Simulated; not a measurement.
# Charge state −1 of N_F in KAsF6 (R-3)

How does the lattice of KAsF6 (R-3) respond to N_F at charge −1, and which states lie at the filling edge? The model is a cell of 64 host atoms with 1 F taken out and 1 N put in.

Calculated with an electronic-structure code; plane-wave PAW DFT, PBEsol; relaxation and single points of a defect supercell at fixed charge in a uniform background.

### 1. Starting point

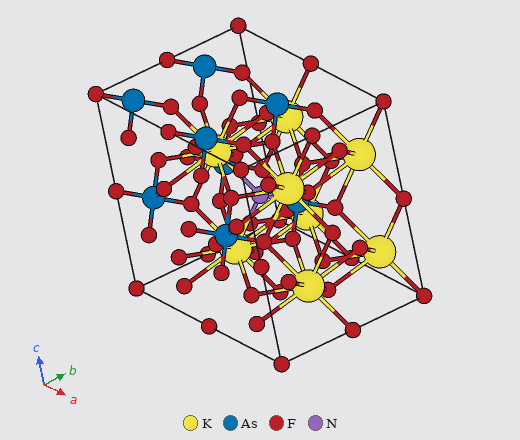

The cell as given, slightly off an axis (potassium yellow, arsenic blue, fluorine red, nitrogen purple). Bonds to atoms that aren't drawn are left out. Some periodic images of atoms are drawn too.

The cell holds 64 atoms: 8 K, 8 As, 47 F and 1 N. Its edges and angles: a = 9.871 Å, b = 9.871 Å, c = 9.871 Å, α = 98.2°, β = 98.2°, γ = 98.2°. It derives from KAsF6 (space group R-3). Nearest the centre at fractional (0.388, 0.361, 0.538): N14 at 0.00 Å, As58 at 1.75 Å, F23 at 2.46 Å, F37 at 2.46 Å, F32 at 2.50 Å, F43 at 2.50 Å, K9 at 2.91 Å, F11 at 2.93 Å. The cell carries charge −1.

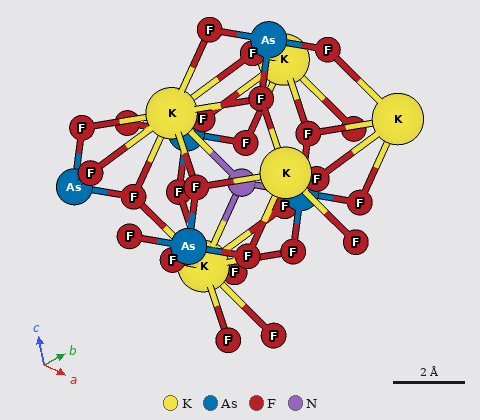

The atoms within 5 Å of the centre.

Structure file:

```xyz
64
Lattice="7.4595 4.3068 4.8216 -7.4595 4.3068 4.8216 0.0000 -8.6135 4.8216" Properties=species:S:1:pos:R:3 pbc="T T T"
K     0.0000    0.0000    3.6162
As    0.0000    0.0000    0.0000
F    -2.4125    1.6239    3.4377
F    -0.2001   -2.9012    3.4377
F    -2.6126   -1.2774    3.7947
F     0.2001    2.9012    3.7947
F     2.4125   -1.6239    3.7947
F     2.6126    1.2774    3.4377
K     0.0000   -4.3068    6.0271
As    0.0000   -4.3068    2.4108
F    -2.4125   -2.6829    5.8485
F    -0.2001   -7.2080    5.8485
F    -2.6126   -5.5841    6.2056
N     0.2001   -1.4055    6.2056
F     2.4125   -5.9306    6.2056
F     2.6126   -3.0294    5.8485
K    -3.7298    2.1534    6.0271
As   -3.7298    2.1534    2.4108
F    -6.1423    3.7773    5.8485
F    -3.9298   -0.7478    5.8485
F    -6.3423    0.8760    6.2056
F    -3.5297    5.0546    6.2056
F    -1.3173    0.5295    6.2056
F    -1.1172    3.4307    5.8485
K    -3.7298   -2.1534    8.4379
As   -3.7298   -2.1534    4.8216
F    -6.1423   -0.5295    8.2594
F    -3.9298   -5.0546    8.2594
F    -6.3423   -3.4307    8.6164
F    -3.5297    0.7478    8.6164
F    -1.3173   -3.7773    8.6164
F    -1.1172   -0.8760    8.2594
K     3.7298    2.1534    6.0271
As    3.7298    2.1534    2.4108
F     1.3173    3.7773    5.8485
F     3.5297   -0.7478    5.8485
F     1.1172    0.8760    6.2056
F     3.9298    5.0546    6.2056
F     6.1423    0.5295    6.2056
F     6.3423    3.4307    5.8485
K     3.7298   -2.1534    8.4379
As    3.7298   -2.1534    4.8216
F     1.3173   -0.5295    8.2594
F     3.5297   -5.0546    8.2594
F     1.1172   -3.4307    8.6164
F     3.9298    0.7478    8.6164
F     6.1423   -3.7773    8.6164
F     6.3423   -0.8760    8.2594
K     0.0000    4.3068    8.4379
As    0.0000    4.3068    4.8216
F    -2.4125    5.9306    8.2594
F    -0.2001    1.4055    8.2594
F    -2.6126    3.0294    8.6164
F     0.2001    7.2080    8.6164
F     2.4125    2.6829    8.6164
F     2.6126    5.5841    8.2594
K     0.0000    0.0000   10.8487
As    0.0000    0.0000    7.2325
F    -2.4125    1.6239   10.6702
F    -0.2001   -2.9012   10.6702
F    -2.6126   -1.2774   11.0272
F     0.2001    2.9012   11.0272
F     2.4125   -1.6239   11.0272
F     2.6126    1.2774   10.6702
```

Known beforehand: the electronic dielectric constant, (1.98, 1.98, 2.03), and the static one, (8.00, 8.00, 5.61), computed on the host (DFPT, PBEsol).

The cell's shortest repeat is 9.9 Å.

Spin is on, and the cell's moment is fixed at 1 μB.

### 2. Relaxing the atoms, PBEsol

Each atom starts 0.05 Å or so off its site in a random direction. Forces are taken at one point at (¼, ¼, ¼). The cell holds 1 electron more than the neutral one, with a uniform background that keeps it neutral on the whole. The electron count is odd, so at least one spin is unpaired; this run locks the moment at 1 μB.

qm1_M1.relax/input.yaml

```yaml
crystal:
  lattice:
    - [3.72977323, 2.15338558, 2.41082324]
    - [-3.72977323, 2.15338558, 2.41082324]
    - [0.0, -4.30677116, 2.41082324]
  atoms:
    - { symbol: K, position: [0.5, 0.5, 0.5] }
    - { symbol: As, position: [0.0, 0.0, 0.0] }
    - { symbol: F, position: [0.27758829, 0.92441315, 0.22395147] }
    - { symbol: F, position: [0.22395147, 0.27758829, 0.92441315] }
    - { symbol: F, position: [0.07558685, 0.77604853, 0.72241171] }
    - { symbol: F, position: [0.77604853, 0.72241171, 0.07558685] }
    - { symbol: F, position: [0.72241171, 0.07558685, 0.77604853] }
    - { symbol: F, position: [0.92441315, 0.22395147, 0.27758829] }
  supercell: [2, 2, 2]
  defects: [{ substitution: { at: 13, symbol: "N" } }]
total_charge: -1
basis:
  ecutwfc: 420
  xc_grid: 2
hamiltonian:
  xc: pbesol
kpoints:
  mp_grid: { grid: [1, 1, 1], shift: [0.25, 0.25, 0.25] }
magnetization:
  spin_polarized: true
  initial_magnetization: 1
  spin_locking: { lock_magnetization: hard }
scf:
  occupations: { method: fixed }
  max_iter: 60
output:
  forces: true
  charged_corrections: { epsilon: [1.98, 1.98, 2.03], static_epsilon: [8.0, 8.0, 5.61] }
relax:
  f_tol: 0.02
  max_steps: 80
  random_displacement: { amplitude: 0.05, seed: 8427 }
checkpoint:
  write: "../qm1_M1.relax.run"
  compress: false
  write_wavefunctions: true
  write_every: 100000
```

Run with:

```
$ dft run input.yaml --threads 4 --pin off --max-ram 6594MiB --backend cpu --events-out ev --progress --plain --runs-dir out
```

Numbers of over 12 decimals in the logs are rounded to 6 here.

Output:

```text
[... repeated set-up lines and file paths are left out, and long positions are rounded to six places ...]
Engine: dft, aarch64-unknown-linux-gnu
Pseudopotentials: kind: paw
Pseudopotential: K, paw, valence charge 9, recommended cutoff 420 eV (normal), K.paw
Pseudopotential: As, paw, valence charge 15, recommended cutoff 420 eV (normal), As.paw
Pseudopotential: F, paw, valence charge 7, recommended cutoff 420 eV (normal), F.paw
Pseudopotential: N, paw, valence charge 5, recommended cutoff 420 eV (normal), N.paw
Functional definition: PBEsol
  exchange = pbesol_x
  correlation = pbesol_c
Crystal: 64 atoms, lattice volume = 929.417 Å³
Basis set: ecut = 420 eV, 18215 PW (Γ), exchange–correlation on 144×144×144 points (8 copies of the dense FFT grid, shifted against one another)
Bands: 328, of which v1, the nominal top of the filled ones, is band 264 counted from 1 (263 counted from 0)
Symmetry: 1 space group operations
k-points: 1
Non-local potential: K, projectors of the file, l = 0: 3, l = 1: 2, l = 2: 2
Non-local potential: As, projectors of the file, l = 0: 2, l = 1: 2, l = 2: 3, l = 3: 1
Non-local potential: F, projectors of the file, l = 0: 2, l = 1: 2, l = 2: 1
Non-local potential: N, projectors of the file, l = 0: 2, l = 1: 2, l = 2: 1
PAW form: soft (Blöchl's): semilocal exchange-correlation on the pseudo side does not see the compensation charge
PAW frozen core: K, regenerated for the run's functional, and the local potential with it (the file was generated under x = pbe(κ = 0.804, μ = 0.219515), c = pbe(β = 0.066725))
PAW frozen core: As, regenerated for the run's functional, and the local potential with it (the file was generated under x = pbe(κ = 0.804, μ = 0.219515), c = pbe(β = 0.066725))
PAW frozen core: F, regenerated for the run's functional, and the local potential with it (the file was generated under x = pbe(κ = 0.804, μ = 0.219515), c = pbe(β = 0.066725))
PAW frozen core: N, regenerated for the run's functional, and the local potential with it (the file was generated under x = pbe(κ = 0.804, μ = 0.219515), c = pbe(β = 0.066725))
PAW one-centre angular grid: K, 110 points (default); XC on 64 Gauss nodes
PAW one-centre angular grid: As, 590 points (default); XC on 64 Gauss nodes
PAW one-centre angular grid: F, 110 points (default); XC on 64 Gauss nodes
PAW one-centre angular grid: N, 110 points (default); XC on 64 Gauss nodes
Initial density: superposition of atomic densities (chi_scale 0.1, normalization cell, long waves kept (reshape's long-wave potential 0.22 eV rms))
Starting moments: Σ|m| = 1 μB on 64 of 64 sites
Initial wavefunctions: pseudopotential atomic-orbital guess
Functional: x = pbesol(κ = 0.804, μ = 0.123457), c = pbesol(β = 0.046)
SCF iter   1: F=—  HF=-88680.685089 eV  |F-HF|=—  |Δ(HF+E_count)|=         —  Δρ=5.37e-2 (↑5.23e-2 ↓5.37e-2)  dr2=1.09e2  dr2_m=1.22e-1  M=1.000 μB ∫|m|=1.062 μB  β_m=0.30  ethr=3.10e-3  ⟨swp⟩=4.0  Hψ=2378  notcnv=0  defer=120
preconditioner: auto → Resta (q_TF=auto, 2.482 Å⁻¹)  ε∞=3.5  [insulator: Δε(μ)=0.095 eV  Ē_g=16.102 eV  n_scr=230 (ndim 8)  ℏωp=25.3 eV  f_vac=0.111  ε∞_Penn≈3.5]
spin=Collinear: Resta preconditioning applied to the charge; magnetization (m = ρ↑ − ρ↓) channel mixes plain (no charge-response kernel on spin).
SCF iter   2: F=—  HF=-88658.124617 eV  |F-HF|=—  |Δ(HF+E_count)|=    2.26e1  Δρ=3.08e-2 (↑2.86e-2 ↓3.08e-2)  dr2=2.82e1  dr2_m=6.47e-1  M=1.000 μB ∫|m|=1.108 μB  β_m=0.40  ethr=3.10e-3  ⟨swp⟩=3.0  Hψ=1177  notcnv=0  defer=121
SCF iter   3: F=—  HF=-88648.618594 eV  |F-HF|=—  |Δ(HF+E_count)|=    9.51e0  Δρ=1.45e-2 (↑1.44e-2 ↓1.45e-2)  dr2=9.08e0  dr2_m=1.70e-1  M=1.000 μB ∫|m|=1.083 μB  β_m=0.53  ethr=3.10e-3  ⟨swp⟩=2.0  Hψ=1164  notcnv=0  defer=117
SCF iter   4: F=—  HF=-88644.532322 eV  |F-HF|=—  |Δ(HF+E_count)|=    4.09e0  Δρ=8.01e-3 (↑4.23e-3 ↓8.01e-3)  dr2=1.44e0  dr2_m=8.72e-2  M=1.000 μB ∫|m|=1.735 μB  β_m=0.56  ethr=1.72e-3  ⟨swp⟩=2.0  Hψ=1162  notcnv=0  defer=119
SCF iter   5: F=—  HF=-88644.334462 eV  |F-HF|=—  |Δ(HF+E_count)|=   1.98e-1  Δρ=4.09e-3 (↑2.76e-3 ↓4.09e-3)  dr2=7.38e-1  dr2_m=1.27e-2  M=1.000 μB ∫|m|=1.162 μB  β_m=0.61  ethr=2.72e-4  ⟨swp⟩=2.0  Hψ=1015  notcnv=0  defer=123
SCF iter   6: F=—  HF=-88644.244836 eV  |F-HF|=—  |Δ(HF+E_count)|=   8.96e-2  Δρ=5.23e-3 (↑1.75e-3 ↓5.23e-3)  dr2=4.32e-1  dr2_m=5.21e-2  M=1.000 μB ∫|m|=1.861 μB  β_m=0.52  ethr=1.40e-4  ⟨swp⟩=2.0  Hψ=767  notcnv=0  defer=125
SCF iter   7: F=—  HF=-88644.226464 eV  |F-HF|=—  |Δ(HF+E_count)|=   1.84e-2  Δρ=2.09e-3 (↑8.25e-4 ↓2.09e-3)  dr2=7.02e-2  dr2_m=7.73e-3  M=1.000 μB ∫|m|=1.636 μB  β_m=0.65  ethr=8.20e-5  ⟨swp⟩=2.0  Hψ=629  notcnv=0  defer=125
SCF iter   8: F=—  HF=-88644.225207 eV  |F-HF|=—  |Δ(HF+E_count)|=   1.26e-3  Δρ=1.15e-3 (↑3.12e-4 ↓1.15e-3)  dr2=2.16e-2  dr2_m=2.57e-3  M=1.000 μB ∫|m|=1.615 μB  β_m=0.61  ethr=1.33e-5  ⟨swp⟩=2.0  Hψ=911  notcnv=0  defer=125
SCF iter   9: F=—  HF=-88644.225326 eV  |F-HF|=—  |Δ(HF+E_count)|=   1.19e-4  Δρ=1.66e-4 (↑8.30e-5 ↓1.66e-4)  dr2=5.47e-4  dr2_m=4.16e-5  M=1.000 μB ∫|m|=1.547 μB  β_m=0.66  ethr=4.09e-6  ⟨swp⟩=2.0  Hψ=717  notcnv=0  defer=124
SCF iter  10: F=—  HF=-88644.226180 eV  |F-HF|=—  |Δ(HF+E_count)|=   8.54e-4  Δρ=5.65e-5 (↑3.88e-5 ↓5.65e-5)  dr2=4.76e-5  dr2_m=7.16e-6  M=1.000 μB ∫|m|=1.539 μB  β_m=0.79  ethr=1.04e-7  ⟨swp⟩=2.0  Hψ=907  notcnv=0  defer=114
SCF iter  11: F=—  HF=-88644.226234 eV  |F-HF|=—  |Δ(HF+E_count)|=   5.36e-5  Δρ=8.16e-5 (↑1.99e-5 ↓8.16e-5)  dr2=1.14e-4  dr2_m=1.36e-5  M=1.000 μB ∫|m|=1.531 μB  β_m=0.79  ethr=1.90e-9  ⟨swp⟩=4.0  Hψ=1751  notcnv=0
SCF iter  12: F=—  HF=-88644.226233 eV  |F-HF|=—  |Δ(HF+E_count)|=   2.89e-7  Δρ=3.68e-5 (↑1.04e-5 ↓3.68e-5)  dr2=2.32e-5  dr2_m=2.73e-6  M=1.000 μB ∫|m|=1.539 μB  β_m=0.77  ethr=9.04e-9  ⟨swp⟩=2.0  Hψ=1059  notcnv=0  defer=115
SCF iter  13: F=—  HF=-88644.226233 eV  |F-HF|=—  |Δ(HF+E_count)|=   2.74e-7  Δρ=1.27e-5 (↑6.50e-6 ↓1.27e-5)  dr2=1.56e-6  dr2_m=3.24e-7  M=1.000 μB ∫|m|=1.537 μB  β_m=0.78  ethr=1.90e-9  ⟨swp⟩=3.0  Hψ=1718  notcnv=0
SCF iter  14: F=-88644.226233 eV  HF=-88644.226233 eV  |F-HF|=5.53e-7  |Δ(HF+E_count)|=   3.06e-7  Δρ=8.39e-6 (↑3.41e-6 ↓8.39e-6)  dr2=8.98e-7  dr2_m=1.50e-7  M=1.000 μB ∫|m|=1.537 μB  ethr=2.96e-10  ⟨swp⟩=3.0  Hψ=1718  notcnv=0
SCF 1 converged in 14 iterations: F = -88644.226233 eV  dr2 = 8.98e-7
  greatest PAW one-centre occupation: 1.000 electrons in one spin orbital (limit 2), on the As atom at site 1 (counted from 0), in its partial waves of l = 2
relax step   1: F+E_penalty+E_count = -88644.22623293 eV  Δ(F+E_penalty+E_count) = +0.000e0 eV  max|allowed force component| = 4.322e0 eV/Å  Δτ_max = 0.0000 Å  (14 SCF iters, dr2 threshold 1.00e-5 eV, accepted)
[... the SCF cycles and remarks between the steps are left out from here to the last step ...]
relax step   2: F+E_penalty+E_count = -88645.55144318 eV  Δ(F+E_penalty+E_count) = -1.325e0 eV  max|allowed force component| = 3.326e0 eV/Å  Δτ_max = 0.1965 Å  (7 SCF iters, dr2 threshold 1.00e-4 eV, accepted)
relax step   3: F+E_penalty+E_count = -88646.05859567 eV  Δ(F+E_penalty+E_count) = -5.072e-1 eV  max|allowed force component| = 8.124e-1 eV/Å  Δτ_max = 0.1662 Å  (9 SCF iters, dr2 threshold 1.00e-4 eV, accepted)
relax step   4: F+E_penalty+E_count = -88646.15022872 eV  Δ(F+E_penalty+E_count) = -9.163e-2 eV  max|allowed force component| = 4.811e-1 eV/Å  Δτ_max = 0.0970 Å  (6 SCF iters, dr2 threshold 4.12e-5 eV, accepted)
relax step   5: F+E_penalty+E_count = -88646.16610219 eV  Δ(F+E_penalty+E_count) = -1.587e-2 eV  max|allowed force component| = 2.654e-1 eV/Å  Δτ_max = 0.0396 Å  (8 SCF iters, dr2 threshold 1.45e-5 eV, accepted)
relax step   6: F+E_penalty+E_count = -88646.17035903 eV  Δ(F+E_penalty+E_count) = -4.257e-3 eV  max|allowed force component| = 2.622e-2 eV/Å  Δτ_max = 0.0202 Å  (7 SCF iters, dr2 threshold 2.14e-5 eV, accepted)
relax step   7: F+E_penalty+E_count = -88646.17035950 eV  Δ(F+E_penalty+E_count) = -4.679e-7 eV  max|allowed force component| = 2.599e-2 eV/Å  Δτ_max = 0.0000 Å  (5 SCF iters, accepted)
relax step   8: F+E_penalty+E_count = -88646.17111541 eV  Δ(F+E_penalty+E_count) = -7.559e-4 eV  max|allowed force component| = 4.261e-2 eV/Å  Δτ_max = 0.0498 Å  (11 SCF iters, accepted)
relax step   9: F+E_penalty+E_count = -88646.17188042 eV  Δ(F+E_penalty+E_count) = -7.650e-4 eV  max|allowed force component| = 5.549e-3 eV/Å  Δτ_max = 0.0146 Å  (6 SCF iters, dr2 threshold 1.78e-6 eV, accepted)
iter 1 solved again at ethr=2.15e-10 eV; its pass at ethr=3.10e-3 eV (dr2=1.13e-6 eV) is discarded
SCF iter   1: F=—  HF=-88646.171881 eV  |F-HF|=—  |Δ(HF+E_count)|=         —  Δρ=6.51e-6 (↑6.38e-6 ↓6.51e-6)  dr2=1.13e-6  dr2_m=1.27e-8  M=1.000 μB ∫|m|=1.081 μB  β_m=0.30  ethr=2.15e-10  ⟨swp⟩=1.0  Hψ=1610  notcnv=0  defer=112
SCF iter   2: F=—  HF=-88646.171881 eV  |F-HF|=—  |Δ(HF+E_count)|=   1.15e-7  Δρ=2.87e-6 (↑2.31e-6 ↓2.87e-6)  dr2=1.89e-7  dr2_m=8.70e-9  M=1.000 μB ∫|m|=1.081 μB  β_m=0.37  ethr=2.15e-10  ⟨swp⟩=2.0  Hψ=889  notcnv=0  defer=112
iter 3 did not close the SCF: its close was put off for a magnetic moment that had not settled (scf_convergence_deferred on its scf_iter line)
SCF iter   3: F=-88646.171881 eV  HF=-88646.171881 eV  |F-HF|=7.66e-8  |Δ(HF+E_count)|=   8.79e-8  Δρ=1.85e-6 (↑1.17e-6 ↓1.85e-6)  dr2=7.09e-8  dr2_m=5.85e-9  M=1.000 μB ∫|m|=1.081 μB  β_m=0.69  ethr=1.90e-11  ⟨swp⟩=3.5  Hψ=1529  notcnv=0
SCF iter   4: F=-88646.171881 eV  HF=-88646.171881 eV  |F-HF|=8.41e-9  |Δ(HF+E_count)|=   9.69e-8  Δρ=9.63e-7 (↑7.01e-7 ↓9.63e-7)  dr2=1.31e-8  dr2_m=1.21e-9  M=1.000 μB ∫|m|=1.081 μB  ethr=1.34e-11  ⟨swp⟩=1.5  Hψ=1657  notcnv=0
SCF 10 converged in 4 iterations: F = -88646.171881 eV  dr2 = 1.31e-8
relax step  10: F+E_penalty+E_count = -88646.17188109 eV  Δ(F+E_penalty+E_count) = -6.705e-7 eV  max|allowed force component| = 5.140e-3 eV/Å  Δτ_max = 0.0000 Å  (4 SCF iters, accepted)
NSCF: frozen V_eff on 1 k-points
the band table was solved once a step of the walk had ended and its energy, with any forces and stress, was formed, with the checks that follow a solve (2698 applications of the Hamiltonian). They found nothing against the state; [...]
SCF converged after 4 iterations
Magnetization: 1.0000 μB (264.0000 up, 263.0000 down)
Absolute magnetization: 1.0819 μB (∫|ρ↑−ρ↓|, with the PAW one-centre terms)
Spin contamination: 0.0045 ħ² per cell (⟨S²⟩ above its minimum at these occupations)
Per-site moments (μB) at R_I (Å): [(-0.000786547, 1.139587), (-1.6564310150755528e-5, 0.722288), (-5.828868879135007e-6, 0.722277), [... 61 left out ...]
Free energy (F): -88646.171881 eV
Harris-Foulkes:  -88646.171881 eV  (|F-HF|=8.41e-9)
Internal energy: -88646.171881 eV  (E = F + TS)
E sigma→0 (E₀):  -88646.171881 eV
Fermi energy:    4.803359 (↑ 4.310234, ↓ 4.803359) eV
--- Per-component energies (eV) ---
  E_band       = -5930.519231
  E_kinetic    = 12677.714896
  E_local      = -58593.509371  (includes V_loc(G=0)·N_el)
  E_nonlocal   = -1655.570572
  E_hartree    = 25011.537977
  E_xc         = -5430.377924
  E_vxc        = -6759.945449  (∫ρ·V_xc dr)
  E_paw        = -29738.189849  (= ΣΔE_a)
  E_vpaw       = -1622.378316  (= ΣTr[D̂ρ^β])
  E_aug_tail   = 0.095610  (compensation charges beyond the density's cutoff)
  E_ewald      = -30928.490062
  E_core_change = 10.617413  (= ΣΔE_core)
  E_smearing   = -0.000000  (= −TS)
  E_closure    = 0.000000  (closes the sum)
  E_deformation_potential = -11.020310  (in the stress; not in F)
  Σ components = -88646.171881   (vs F -88646.171881, Δ=0.00e0)
--- Forces (eV/Å), atoms counted from 1 ---
  atom   1  K     -0.00057068    -0.00058837     0.00148761
  atom   2  As    -0.00008684     0.00103996    -0.00011936
  [... 6 atoms left out ...]
  atom   9  K      0.00121015     0.00106978    -0.00025851
  [... 1 atom left out ...]
  atom  11  F      0.00065834    -0.00154968     0.00020078
  [... 2 atoms left out ...]
  atom  14  N     -0.00100930     0.00514082     0.00062718
  [... 1 atom left out ...]
  atom  16  F      0.00128887     0.00036297    -0.00027263
  [... 6 atoms left out ...]
  atom  23  F      0.00158081    -0.00155578    -0.00306161
  [... 8 atoms left out ...]
  atom  32  F     -0.00183630    -0.00459544     0.00173356
  [... 4 atoms left out ...]
  atom  37  F     -0.00097449    -0.00152977    -0.00070357
  [... 5 atoms left out ...]
  atom  43  F      0.00088143     0.00080617     0.00299267
  [... 14 atoms left out ...]
  atom  58  As    -0.00021427     0.00422459    -0.00403045
  [... 6 atoms left out ...]
  max |Σ_I F_I| component: 3.26e-5 eV/Å
--- Charged-cell corrections in eV (Makov–Payne, q = -1.000 e, ε = [8.000, 8.000, 5.610]) ---
  F (periodic)     = -88646.171881  (uncorrected; the corrections below are reported, never added to it)
  E_corr1          = +0.294588  (monopole, q²α_M/2ε̄L, of the cell on which ε is isotropic)
  F Makov-Payne    = -88645.877293  (F + E_corr1; no measured alignment; for a localised charge, not one spread in a band: unchecked)
  no potential alignment in this run, which stands beside a crystal: run the host's input off dft write-host-input, and read the two finished runs by dft place-levels (neither reads a slab, a wire or a sheet, whose cell leaves a vacuum)
--- Band table (eV) ---
  k-point 0 ↑: bands = ["-34.7385", "-34.7351", "-34.7343", "-34.7319", [... 320 left out ...] "13.3443", "13.3596", "13.3790", "13.4031"]
  k-point 0 ↓: bands = ["-34.7384", "-34.7351", "-34.7342", "-34.7319", [... 320 left out ...] "13.3455", "13.3625", "13.3860", "13.4104"]
--- Relaxed structure (10 steps of the walk, 10 accepted, 0 SCFs on fresh bases) ---
  F+E_penalty+E_count = -88646.17188109 eV   max|allowed force component| = 5.140e-3 eV/Å
  atoms:
    - { symbol: K, position: [0.262767, 0.258539, 0.259210] }
    - { symbol: As, position: [-0.000823, -0.002471, 0.000406] }
    [... 6 atoms left out ...]
    - { symbol: K, position: [0.258232, 0.253844, 0.735827] }
    [... 1 atom left out ...]
    - { symbol: F, position: [0.138471, 0.463645, 0.612720] }
    [... 2 atoms left out ...]
    - { symbol: N, position: [0.377474, 0.353763, 0.534188] }
    [... 1 atom left out ...]
    - { symbol: F, position: [0.464555, 0.108994, 0.640098] }
    [... 6 atoms left out ...]
    - { symbol: F, position: [0.366714, 0.554641, 0.385830] }
    [... 8 atoms left out ...]
    - { symbol: F, position: [0.471507, 0.626936, 0.645672] }
    [... 4 atoms left out ...]
    - { symbol: F, position: [0.553019, 0.396253, 0.355424] }
    [... 5 atoms left out ...]
    - { symbol: F, position: [0.649997, 0.463464, 0.616474] }
    [... 14 atoms left out ...]
    - { symbol: As, position: [0.496275, 0.493876, 0.504147] }
    [... 6 atoms left out ...]
```

Wall time 5.2 min (4 threads of Arm Neoverse V2, shared host); peak memory 3.4 GiB.

[end of part 1 of 2]

[Logs are printed without paths, hosts, clocks, repeated set-up lines and the standing remarks that a program may print on its own settings, such as how far it seeks lower states.]

[Hosts, paths, dates, database ids (printed as entryN), source tags and the programs' standing remarks are cut or masked in the printed files.]

[A defect's name tells the site on which it was built; relaxed atoms can leave that site.]

[For some hosts the program warned that the k-mesh of the response run may be too coarse for force constants and the static dielectric constant; such warnings are not shown here.]
